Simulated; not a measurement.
## Cost against accuracy in the optics of Mg

Aim: to see which settings the spectrum of Mg depends on, and what each costs.

Main program and level: unnamed code; DFT, PBE, plane-wave PAW, default files, scalar-relativistic, independent-particle optical response without local fields.

### Step 1. The structure

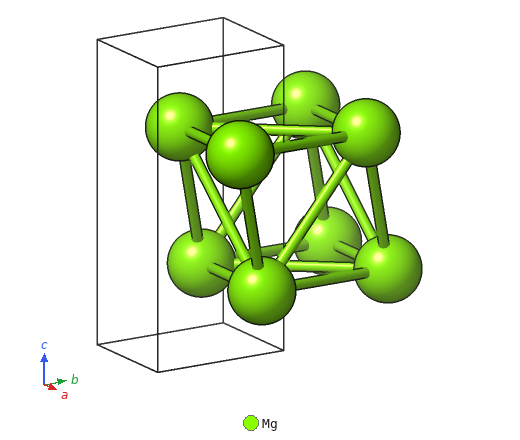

The starting structure, seen slightly off an axis (magnesium green). 2×2×1 cells are drawn.

### Step 2. Spectrum

The spectrum is a sum over vertical transitions between filled and empty bands at the fixed density, so many empty bands are needed.

Input file input.yaml:

```yaml
crystal:
  lattice:
    - [3.2093, 0.0, 0.0]
    - [-1.60465, 2.7793353284, 0.0]
    - [0.0, 0.0, 5.2103]
  atoms:
    - { symbol: Mg, position: [0.6666666667, 0.3333333333, 0.75] }
    - { symbol: Mg, position: [0.3333333333, 0.6666666667, 0.25] }
kpoints:
  mp_grid: { grid: [11, 11, 6] }
scf:
  occupations: { method: fermi_dirac, width: 0.05 }
hamiltonian:
  xc: pbe
  pseudopotentials: { kind: paw }
output:
  optics:
    e_range: [0, 20]
    de: 0.05
    sigma: 0.1
    drude_damping: 0.1
    nscf_kmesh: { grid: [12, 12, 7] }
    bands: { spectra_wanted_up_to: 20 }
```

Command:

```bash
$ dft run input.yaml --threads 4 --pin off --max-ram 8192MiB --backend cpu --events-out ev --progress --plain --runs-dir out
```

Numbers of over 12 decimals in the logs are rounded to 6 here.

The log of the run:

```text
[...]
Crystal: 2 atoms, lattice volume = 46.474 Å³
Basis set: ecut = 420 eV, 941 PW (Γ)
Bands: 14, of which v1, the nominal top of the filled ones, is band 10 counted from 1 (9 counted from 0)
[...]
Space group: P63/mmc (ITA 194), of the structure as read, at distance tolerance 3.6e-5 Å
k-points: 64 of 726
[...]
preconditioner: auto → none  [insulator: Δε(μ)=0.230 eV  Ē_g=6.873 eV  σ=0.050 eV  W_gap=0.81  n_scr=8 (ndim 8)  ℏωp=10.9 eV  f_vac=0.000  D(μ)=0.21/eV (n_scr^D=0)  ε∞_Penn≈3.5]
[...]
SCF 1 converged in 8 iterations: F = -3847.624229 eV  dr2 = 3.51e-14
[...]
SCF converged after 8 iterations
Free energy (F): -3847.624229 eV
[...]
Fermi energy:    5.535213 eV
[...]
(head of the table of spectra)
# intraband_term = drude
# n_periodic_directions = 3
# eps1_interband_at_0(xx yy zz xy xz yz) = 235.639182 235.639182 81.835360 -0.000000 0.000000 0.000000
# eps1_interband_at_0_completed(xx yy zz) = 235.664123 235.664123 81.860397
# k_sum = mesh_cells
# eps2_relative_error = 0.0069
# drude_weight_relative_error = 0.0060
# eps1_interband_at_0_relative_error = 0.0051
# f_sum_interband_n_eff(xx yy zz) = 5.094221 5.094221 4.755663
# f_sum_interband_n_eff_momentum_only(xx yy zz) = 2.891189 2.891189 2.439584
# fermi_ev = 5.563217
# fermi_mp_grid = 12 12 7
# fermi_mp_shift = 0 0 0
# occupation_method = fermi_dirac
# smearing_width_ev = 5e-2
# drude_damping_ev = 1e-1
# drude_plasma_energy_squared_ev2(xx yy zz xy xz yz) = 57.371685 57.371685 66.910523 0.000000 0.000000 0.000000
# drude_plasma_energy_ev(xx yy zz) = 7.574410 7.574410 8.179885
# f_sum_intraband_n_eff(xx yy zz) = 1.933735 1.933735 2.255245
# f_sum_n_eff(xx yy zz) = 7.027956 7.027956 7.010908 of n_electrons = 20.000000
```

The job ended after 39 s (4 threads of Intel Xeon Platinum 8488C (Sapphire Rapids), shared host; peak memory 1.1 GiB; 2.5 min of CPU time).

Numbers from this step:

```
centre of weight of the strongest loss peak in the window : 10.37 eV
Drude plasma energy, first axis                           : 7.574 eV
bands summed                                              : 36
spectra valid up to                                       : 29.50 eV
program's estimate of the k-sum error in Im epsilon       : 0.69 %
electrons in the f-sum                                    : 7.028
```

The Im ε has structure finer than the step of the table below, so its rows give means over 1 eV, whole bins alone (the curve runs from 0.3 to 20 eV). Peaks (eV: height): E ∥ x or y 0.7: 271; E ∥ z 0.7: 189.

Im ε against photon energy; means over each step:

| photon energy (eV) | E ∥ x or y | E ∥ z |
| --- | --- | --- |
| 1 | 89.4 | 74.9 |
| 2 | 5.93 | 4.79 |
| 3 | 1.43 | 1.27 |
| 4 | 0.545 | 0.499 |
| 5 | 0.260 | 0.241 |
| 6 | 0.157 | 0.139 |
| 7 | 0.109 | 0.0891 |
| 8 | 0.0777 | 0.0613 |
| 9 | 0.0572 | 0.0466 |
| 10 | 0.0453 | 0.0418 |
| 11 | 0.0347 | 0.0332 |
| 12 | 0.0274 | 0.0280 |
| 13 | 0.0235 | 0.0235 |
| 14 | 0.0194 | 0.0209 |

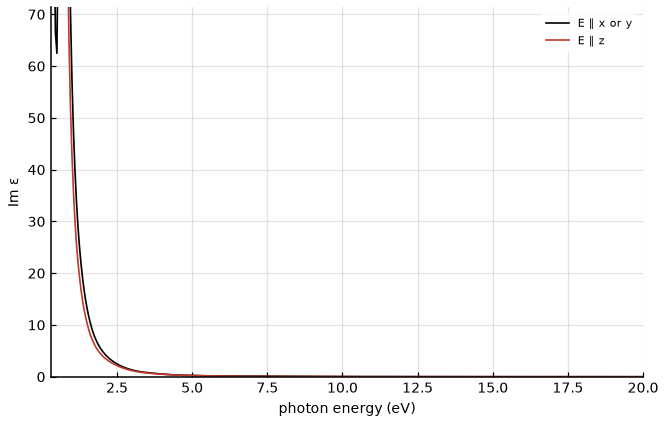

Im ε against photon energy.

### Step 3. Functional LDA

The cell stays as it is, so only the potential changes with the functional.

This step: DFT, LDA, plane-wave PAW, default files, scalar-relativistic, independent-particle optical response without local fields.

Changes to input.yaml since step 2:

```diff
@@ -13,3 +13,3 @@
 hamiltonian:
-  xc: pbe
+  xc: lda
   pseudopotentials: { kind: paw }
```

The log of the run:

```text
[...]
Crystal: 2 atoms, lattice volume = 46.474 Å³
Basis set: ecut = 420 eV, 941 PW (Γ)
Bands: 14, of which v1, the nominal top of the filled ones, is band 10 counted from 1 (9 counted from 0)
[...]
k-points: 64 of 726
[...]
SCF 1 converged in 6 iterations: F = -3803.198641 eV  dr2 = 2.75e-12
[...]
SCF converged after 6 iterations
Free energy (F): -3803.198641 eV
[...]
Fermi energy:    5.344734 eV
[...]
(head of the table of spectra)
# intraband_term = drude
# n_periodic_directions = 3
[...]
# eps1_interband_at_0_completed(xx yy zz) = 229.597741 229.597741 90.697824
# k_sum = mesh_cells
# eps2_relative_error = 0.0074
# drude_weight_relative_error = 0.0066
# eps1_interband_at_0_relative_error = 0.0058
# f_sum_interband_n_eff(xx yy zz) = 5.103898 5.103898 4.732437
# f_sum_interband_n_eff_momentum_only(xx yy zz) = 2.819743 2.819743 2.364579
# fermi_ev = 5.371053
# fermi_mp_grid = 12 12 7
# fermi_mp_shift = 0 0 0
# occupation_method = fermi_dirac
# smearing_width_ev = 5e-2
# drude_damping_ev = 1e-1
[...]
# drude_plasma_energy_ev(xx yy zz) = 7.743355 7.743355 8.385923
# f_sum_intraband_n_eff(xx yy zz) = 2.020960 2.020960 2.370288
# f_sum_n_eff(xx yy zz) = 7.124858 7.124858 7.102725 of n_electrons = 20.000000
```

Run time: 38 s. Hardware: 4 threads; peak memory 1.2 GiB; 2.5 min of CPU time.

This step gave:

- centre of weight of the strongest loss peak in the window: 10.34 eV
- Drude plasma energy, first axis: 7.743 eV
- spectra valid up to: 29.38 eV
- program's estimate of the k-sum error in Im epsilon: 0.74 %
- electrons in the f-sum: 7.125

The Im ε, E ∥ x or y has structure finer than the step of the table below, so its rows give means over 2 eV, whole bins alone (the curve runs from 0.3 to 20 eV). Peaks (eV: height): base run 0.7: 271; functional LDA 0.7: 283.

The runs together, line E ∥ x or y. Table of Im ε, E ∥ x or y by photon energy; means over each step:

```
photon energy (eV)  base run  functional LDA
                 2      10.5            9.28
                 4     0.604           0.547
                 6     0.163           0.148
                 8    0.0791          0.0716
                10    0.0453          0.0411
                12    0.0279          0.0255
                14    0.0198          0.0183
```

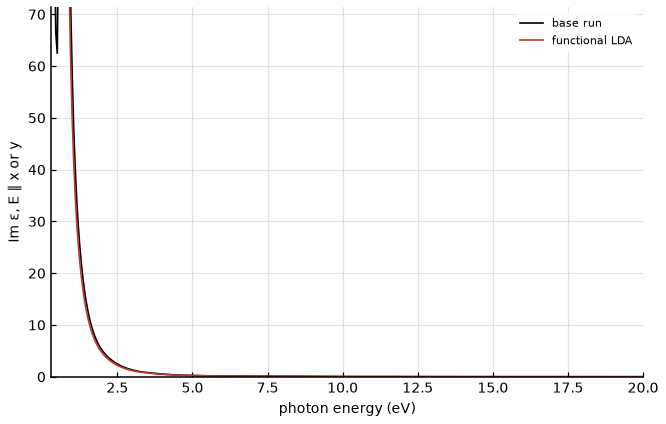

Im ε, E ∥ x or y, plotted against photon energy.

The Drude plasma energy along the first axis goes from 7.57 to 7.74 eV and the centre of weight of the strongest loss peak goes from 10.4 to 10.3 eV, at about the same cost.

### Step 4. Functional r2SCAN

Against step 2, at the same geometry, the functional and the cutoff change.

One rung up from the GGA: a meta-GGA.

This step: DFT, r2SCAN, plane-wave PAW, default files, scalar-relativistic, independent-particle optical response without local fields.

Changes to input.yaml since step 3:

```diff
@@ -13,3 +13,3 @@
 hamiltonian:
-  xc: lda
+  xc: r2scan
   pseudopotentials: { kind: paw }
```

Total energies of two functionals don't compare. The cutoff isn't typed and follows the default for these files.

The log of the run:

```text
[...]
Crystal: 2 atoms, lattice volume = 46.474 Å³
Basis set: ecut = 500 eV, 1165 PW (Γ), exchange–correlation on 96×96×160 points (64 copies of the dense FFT grid, shifted against one another)
Bands: 14, of which v1, the nominal top of the filled ones, is band 10 counted from 1 (9 counted from 0)
[...]
k-points: 64 of 726
[...]
SCF 1 converged in 7 iterations: F = -3852.828900 eV  dr2 = 3.29e-12
[...]
SCF converged after 7 iterations
Free energy (F): -3852.828900 eV
[...]
Fermi energy:    5.554172 eV
[...]
(head of the table of spectra)
# intraband_term = drude
# n_periodic_directions = 3
[...]
# eps1_interband_at_0_completed(xx yy zz) = 237.329960 237.329960 62.848562
# k_sum = mesh_cells
# eps2_relative_error = 0.0083
# drude_weight_relative_error = 0.0051
# eps1_interband_at_0_relative_error = 0.0043
# f_sum_interband_n_eff(xx yy zz) = 5.665801 5.665801 5.335727
# f_sum_interband_n_eff_momentum_only(xx yy zz) = 2.969444 2.969444 2.570748
# fermi_ev = 5.582222
# fermi_mp_grid = 12 12 7
# fermi_mp_shift = 0 0 0
# occupation_method = fermi_dirac
# smearing_width_ev = 5e-2
# drude_damping_ev = 1e-1
[...]
# drude_plasma_energy_ev(xx yy zz) = 7.202929 7.202929 7.817001
# f_sum_intraband_n_eff(xx yy zz) = 1.748709 1.748709 2.059585
# f_sum_n_eff(xx yy zz) = 7.414511 7.414511 7.395312 of n_electrons = 20.000000
```

Wall time 38 s (4 threads); peak memory 1.2 GiB; 2.5 min of CPU time.

Read-outs, printed or worked out from the files:

| Quantity | Value |
| --- | --- |
| centre of weight of the strongest loss peak in the window | 10.74 eV |
| Drude plasma energy, first axis | 7.203 eV |
| spectra valid up to | 31.63 eV |
| program's estimate of the k-sum error in Im epsilon | 0.83 % |
| electrons in the f-sum | 7.415 |

The Im ε, E ∥ x or y has structure finer than the step of the table below, so its rows give means over 2 eV, whole bins alone (the curve runs from 0.3 to 20 eV). Peaks (eV: height): base run 0.7: 271; functional r2SCAN 0.8: 230.

The runs together, line E ∥ x or y. Table of Im ε, E ∥ x or y by photon energy; means over each step:

| photon energy (eV) | base run | functional r2SCAN |
| --- | --- | --- |
| 2 | 10.5 | 17.5 |
| 4 | 0.604 | 0.892 |
| 6 | 0.163 | 0.226 |
| 8 | 0.0791 | 0.112 |
| 10 | 0.0453 | 0.0624 |
| 12 | 0.0279 | 0.0393 |
| 14 | 0.0198 | 0.0264 |
| 16 | 0.0165 | 0.0206 |

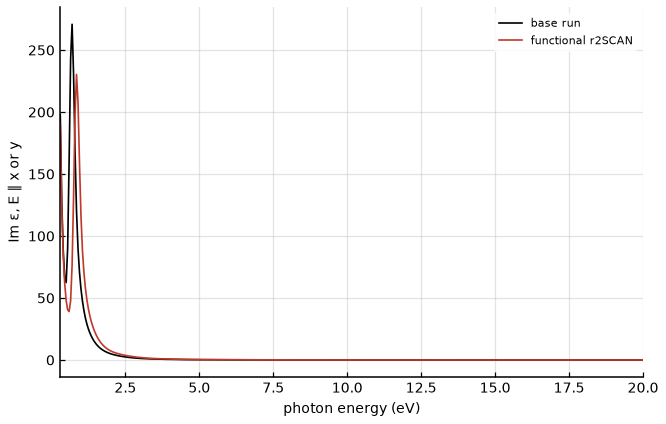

Im ε, E ∥ x or y, plotted against photon energy.

The Drude plasma energy along the first axis goes from 7.57 to 7.20 eV and the centre of weight of the strongest loss peak goes from 10.4 to 10.7 eV, at about the same cost.

### Step 5. Runs side by side

Times are for 4 threads of Intel Xeon Platinum 8488C (Sapphire Rapids), shared host. The runs compared:

```csv
no.,run,"Drude plasma energy, first axis (eV)",centre of weight of the strongest loss peak in the window (eV),time,memory (GiB)
1,spectrum,7.574,10.37,39 s,1.1
2,functional LDA,7.743,10.34,38 s,1.2
3,functional r2SCAN,7.203,10.74,38 s,1.2
```

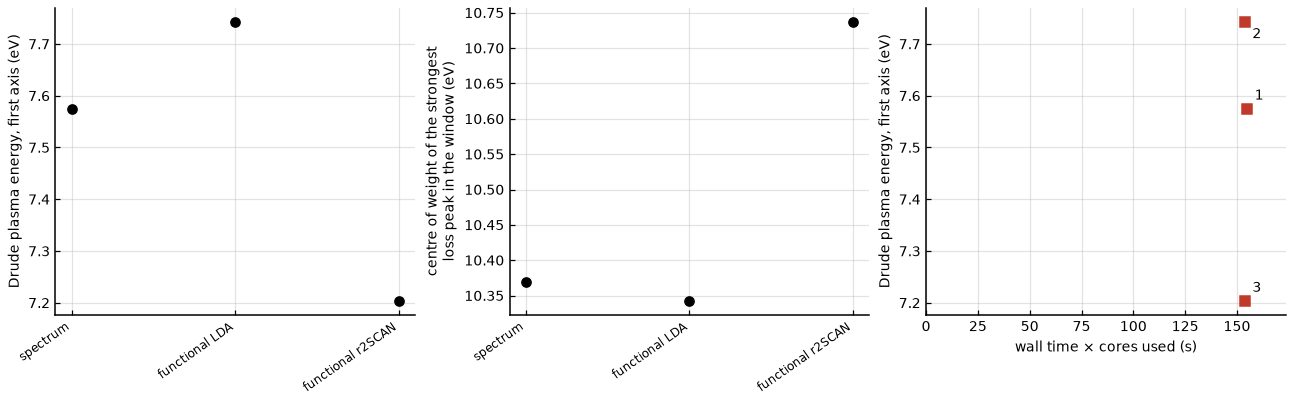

The series as plots; the last panel sets the first result against cost, with the runs numbered as in the table.

### Step 6. Summary of results

```json
{"Drude plasma energy, first axis": "7.57 eV", "centre of weight of the strongest loss peak in the window, first axis": "10.4 eV"}
```

**Reading.** The Drude plasma energy along the first axis moves most in “functional r2SCAN” (-5 %) and “functional LDA” (+2 %). Along x the bare Drude plasma energy is 7.6 eV; Re ε first rises through zero at 0.55 eV, far lower, because interband transitions screen the carriers. Im ε is 94 there, so the loss peak at that energy is weak. Across the runs of step 5 the Drude plasma energy, first axis runs from 7.20 eV (functional r2SCAN) to 7.74 eV (functional LDA). In the base run ε includes the program's bounded estimate of what the bands above those summed add. The carriers' damping of 0.1 eV is typed, not computed; at 0.8 eV the carriers give 7 % of Im ε along the first axis; the rest comes from the sum over bands, which at low energy also holds close bands and the noise of the mesh. The Fermi-Dirac width of 0.05 eV acts as an electron temperature of 580 K in the carriers' term.

[Logs are printed without paths, hosts, clocks, repeated set-up lines and the standing remarks that a program may print on its own settings, such as how far it seeks lower states.]

[Hosts, paths, dates, database ids (printed as entryN), source tags and the programs' standing remarks are cut or masked in the printed files.]
